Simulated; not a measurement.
# ε₂ of diamond: LDA, r²SCAN and PBE compared

Diamond (C), space group Fd3̄m (No. 227); a = 3.567 Å. The same cell was run with LDA, r²SCAN and PBE on 12 × 12 × 12 k-points, for independent particles. The plot shows ε₂.

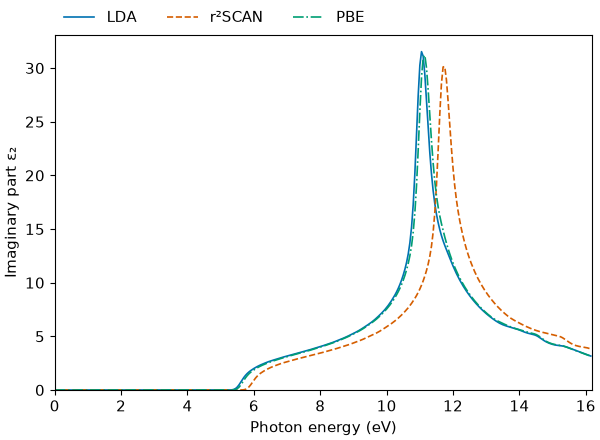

```
functional  smallest vertical gap (eV)    ε∞  one peak of ε₂ (eV)
       LDA                        5.54  5.99                 11.1
    r²SCAN                        5.88  5.72                 11.7
       PBE                        5.59  5.96                 11.1
```

r²SCAN opens the widest vertical gap, 5.88 eV, 0.34 eV more than LDA, and has the lowest ε∞. Moved up by 0.65 eV, the curve of LDA stays within 6 % of the tallest peak from that of r²SCAN. Small bumps can be left over from the k-mesh. The attraction between electron and hole is left out; it would move strength to lower energies. Local fields are left out. With LDA the smallest gap of all, 4.10 eV on the mesh, is indirect; the weak absorption that sets in there needs phonons and is missing here. All of these functionals as a rule give too small a gap.

Values given without a source come from calculations.

Wall times of the underlying runs (SCF and optical response, C, 2 atoms, k-mesh 11×11×11, dense mesh 12×12×12), all on 4 threads of Intel Xeon Platinum 8488C (Sapphire Rapids), shared host:

| level | cutoff | wall time |
| --- | --- | --- |
| PBE | 420 eV | 1.5 s |
| LDA | 420 eV | 1.6 s |
| r2SCAN | 500 eV | 1.9 s |
